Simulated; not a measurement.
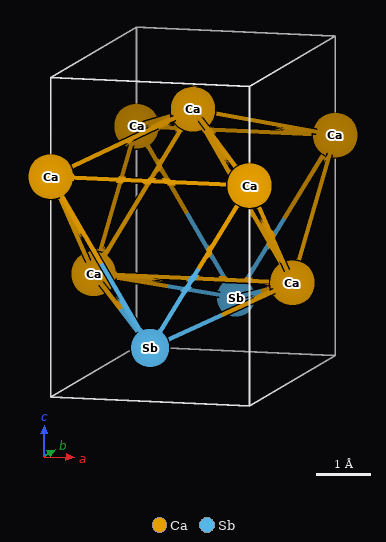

Fig. 1: The structure as given in the input (ball-and-stick view of the cell of the calculation, seen slightly off an axis).

**Ca3Sb: single-point calculation**

Ca3Sb (Pmm2, 4 atoms in the cell), computed with DFT PBEsol, scalar-relativistic, plane waves, PAW, no spin polarisation.

The structure was made by swapping elements on the sites of another compound; it need not be a known phase. It belongs to a series of runs on one base structure; here: Mg replaced by Ca, lengths x 1.112, a random strain and shift of atoms within the space group. Figures and captions count atoms from 1; the log counts them from 0 in places.

Input file
```yaml
crystal:
  lattice:
    - [3.8354292599, 0.0, 0.0]
    - [0.0, 5.9817039005, 0.0]
    - [0.0, 0.0, 6.0226800838]
  atoms:
    - { symbol: Ca, position: [0.0, 0.0, 0.689818192] }
    - { symbol: Ca, position: [0.0, 0.5, 0.3067429883] }
    - { symbol: Ca, position: [0.5, 0.5, 0.8356853455] }
    - { symbol: Sb, position: [0.5, 0.0, 0.1677534742] }
basis:
  ecutwfc: 420
kpoints:
  mp_grid: { grid: [6, 4, 4] }
hamiltonian:
  xc: pbesol
scf:
  occupations: { method: gaussian, width: 0.1 }
output:
  forces: true
  stress: true
  eigenvalues: true
```

Launched with:
```bash
dft run input.yaml --threads 1 --pin off --max-ram 1331MiB --backend cpu --events-out ev --progress --plain --runs-dir out
```

What the program printed
```
Engine: dft, aarch64-unknown-linux-gnu
Pseudopotentials: kind: paw
Pseudopotential: Ca, paw, valence charge 10, recommended cutoff 420 eV (normal), Ca.paw
Pseudopotential: Sb, paw, valence charge 15, recommended cutoff 420 eV (normal), Sb.paw
Functional definition: PBEsol
  exchange = pbesol_x
  correlation = pbesol_c
Crystal: 4 atoms, lattice volume = 138.175 Å³
Basis set: ecut = 420 eV, 2699 PW (Γ), exchange–correlation on 54×80×90 points (8 copies of the dense FFT grid, shifted against one another)
Bands: 27, of which v1, the nominal top of the filled ones, is band 23 counted from 1 (22 counted from 0)
Symmetry: 4 space group operations
Space group: Pmm2 (ITA 25), of the structure as read, at distance tolerance 5.2e-5 Å
k-points: 36 of 96 (time reversal used)
Non-local potential: Ca, projectors of the file, l = 0: 3, l = 1: 2, l = 2: 2
Non-local potential: Sb, projectors of the file, l = 0: 2, l = 1: 2, l = 2: 2, l = 3: 2
PAW form: soft (Blöchl's): semilocal exchange-correlation on the pseudo side does not see the compensation charge
PAW frozen core: Ca, regenerated for the run's functional, and the local potential with it (the file was generated under x = pbe(κ = 0.804, μ = 0.2195149727645171), c = pbe(β = 0.06672455060314922))
PAW frozen core: Sb, regenerated for the run's functional, and the local potential with it (the file was generated under x = pbe(κ = 0.804, μ = 0.2195149727645171), c = pbe(β = 0.06672455060314922))
PAW one-centre angular grid: Ca, 110 points (default); XC on 64 Gauss nodes
PAW one-centre angular grid: Sb, 590 points (default); XC on 64 Gauss nodes
Initial density: superposition of atomic densities (neutral atoms: chi_scale 0, normalization atom), corrected by the library's trained network
Initial wavefunctions: pseudopotential atomic-orbital guess
Functional: x = pbesol(κ = 0.804, μ = 0.12345679012345678), c = pbesol(β = 0.046)
SCF iter   1: F=—  HF=-11790.498143 eV  |F-HF|=—  |Δ(HF+E_count)|=         —  Δρ=3.52e-3  dr2=2.87e-2  ethr=1.77e-3  ⟨swp⟩=9.1  Hψ=5072  notcnv=0
preconditioner: auto → Kerker (q_TF=auto, 2.263 Å⁻¹)  [metal: Δε(μ)=0.018 eV  Ē_g=4.012 eV  σ=0.100 eV  W_gap=0.10  n_scr=30 (ndim 8)  ℏωp=10.5 eV  f_vac=0.000  D(μ)=5.59/eV (n_scr^D=46)]
SCF iter   2: F=—  HF=-11790.494936 eV  |F-HF|=—  |Δ(HF+E_count)|=   3.21e-3  Δρ=2.01e-3  dr2=1.12e-2  ethr=6.38e-5  ⟨swp⟩=1.7  Hψ=1338  notcnv=0  defer=2
SCF iter   3: F=—  HF=-11790.492470 eV  |F-HF|=—  |Δ(HF+E_count)|=   2.47e-3  Δρ=3.94e-4  dr2=5.44e-4  ethr=2.49e-5  ⟨swp⟩=2.0  Hψ=1156  notcnv=0  defer=2
SCF iter   4: F=—  HF=-11790.492388 eV  |F-HF|=—  |Δ(HF+E_count)|=   8.18e-5  Δρ=1.04e-4  dr2=2.54e-5  ethr=1.21e-6  ⟨swp⟩=2.0  Hψ=1175  notcnv=0  defer=2
SCF iter   5: F=—  HF=-11790.492337 eV  |F-HF|=—  |Δ(HF+E_count)|=   5.08e-5  Δρ=3.50e-5  dr2=3.35e-6  ethr=5.64e-8  ⟨swp⟩=2.0  Hψ=1690  notcnv=0  defer=2
SCF iter   6: F=—  HF=-11790.492337 eV  |F-HF|=—  |Δ(HF+E_count)|=   5.90e-7  Δρ=9.20e-6  dr2=2.78e-7  ethr=7.44e-9  ⟨swp⟩=2.0  Hψ=1677  notcnv=0  defer=2
SCF iter   7: F=-11790.492337 eV  HF=-11790.492337 eV  |F-HF|=1.46e-8  |Δ(HF+E_count)|=   3.59e-8  Δρ=2.98e-6  dr2=2.66e-8  ethr=2.22e-10  ⟨swp⟩=8.0  Hψ=4265  notcnv=0
SCF 1 converged in 7 iterations: F = -11790.492337 eV  dr2 = 2.66e-8
  greatest PAW one-centre occupation: 0.996 electrons in one spin orbital (limit 2), on the Sb atom at site 3 (counted from 0), in its partial waves of l = 2
SCF converged after 7 iterations
Free energy (F): -11790.492337 eV
Harris-Foulkes:  -11790.492337 eV  (|F-HF|=1.46e-8)
Internal energy: -11790.463962 eV  (E = F + TS)
E sigma→0 (E₀):  -11790.478150 eV
Entropy (-TS):   -0.028374 eV (-7.094 meV/atom)
Fermi energy:    6.922914 eV
--- Per-component energies (eV) ---
  E_band       = -668.329500
  E_kinetic    = 1036.182919
  E_local      = -4152.583952  (includes V_loc(G=0)·N_el)
  E_nonlocal   = 558.525817
  E_hartree    = 1591.164803
  E_xc         = -541.598728
  E_vxc        = -603.123948  (∫ρ·V_xc dr)
  E_paw        = -7010.461867  (= ΣΔE_a)
  E_vpaw       = -689.656792  (= ΣTr[D̂ρ^β])
  E_aug_tail   = -0.000019  (compensation charges beyond the density's cutoff)
  E_ewald      = -3272.381175
  E_core_change = 0.688240  (= ΣΔE_core)
  E_smearing   = -0.028374  (= −TS)
  E_closure    = 0.000000  (closes the sum)
  Σ components = -11790.492337   (vs F -11790.492337, Δ=0.00e0)
--- Forces (eV/Å), atoms counted from 1 ---
  atom   1  Ca     0.00000000     0.00000000    -0.06630118
  atom   2  Ca     0.00000000     0.00000000     0.17500867
  atom   3  Ca     0.00000000     0.00000000    -0.03732515
  atom   4  Sb     0.00000000     0.00000000    -0.07138487
  max |Σ_I F_I| component: 2.52e-6 eV/Å
--- Stress (GPa, compression-positive) ---
        0.896276       0.000000       0.000000
        0.000000      -4.436629       0.000000
        0.000000       0.000000      -1.755205
  P = ⅓ Tr σ = -1.7652 GPa (-17.652 kbar)
--- Band table (eV; the first three rows and the last of 36) ---
  k-point 0: bands = ["-34.8008", "-34.7692", "-34.7321", "-21.6328", "-21.6264", "-21.6252", "-21.6168", "-21.6150", "-16.0216", "-15.9705", "-15.8693", "-15.8433", "-15.8238", "-15.8161", "-15.7690", "-15.7503", "-15.7336", "-2.4234", "3.9724", "4.4612", "4.4832", "6.2271", "6.9887", "7.2193", "8.0941", "8.8448", "8.9573"]
  k-point 1: bands = ["-34.7983", "-34.7704", "-34.7333", "-21.6328", "-21.6265", "-21.6253", "-21.6169", "-21.6150", "-15.9891", "-15.9652", "-15.8614", "-15.8525", "-15.8267", "-15.8183", "-15.7829", "-15.7651", "-15.7386", "-2.3642", "3.2932", "4.4608", "4.9467", "6.6838", "7.0970", "7.1943", "7.9316", "8.4409", "9.0815"]
  k-point 2: bands = ["-34.7956", "-34.7719", "-34.7346", "-21.6328", "-21.6265", "-21.6253", "-21.6170", "-21.6151", "-15.9592", "-15.9372", "-15.8618", "-15.8500", "-15.8445", "-15.8329", "-15.8107", "-15.7617", "-15.7439", "-2.3018", "2.8713", "4.4389", "5.7293", "5.9697", "7.1727", "7.7971", "7.8146", "8.2505", "8.8917"]
  k-point 35: bands = ["-34.7879", "-34.7618", "-34.7337", "-21.6310", "-21.6298", "-21.6200", "-21.6146", "-21.6124", "-16.0105", "-16.0071", "-15.9565", "-15.8638", "-15.8510", "-15.7958", "-15.7905", "-15.7887", "-15.7581", "-1.4312", "3.9410", "4.8358", "5.0377", "6.2822", "6.3122", "6.5029", "7.1908", "8.0839", "8.6089"]
```

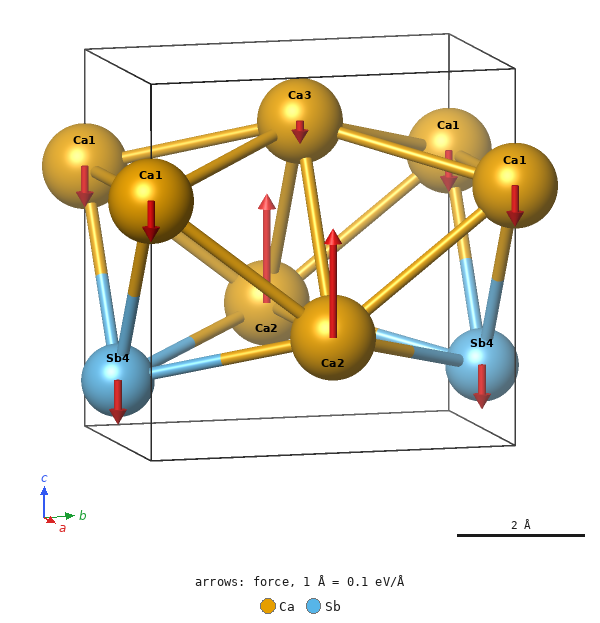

Fig. 2: Forces on the atoms as red arrows (ball-and-stick view of the cell of the calculation, seen slightly off an axis; atoms are numbered from 1 in the order of the input). The largest act on Ca2 (0.18 eV/Å); Sb4 (0.07 eV/Å); Ca1 (0.07 eV/Å). The geometry is not a stationary point of this energy.

Key numbers

```tsv
quantity	value
outcome	converged
space group (tolerance 0.01 Å)	Pmm2 (25)
electrons treated	45
free energy	−11790.4923 eV
Fermi energy	6.923 eV
gap on the k-point mesh	none (metallic)
pressure	−1.77 GPa
largest force (length of the vector)	0.175 eV/Å
hardware	1 thread of an Arm (aarch64) CPU, shared host
wall time	14 s
peak memory	0.37 GiB
```
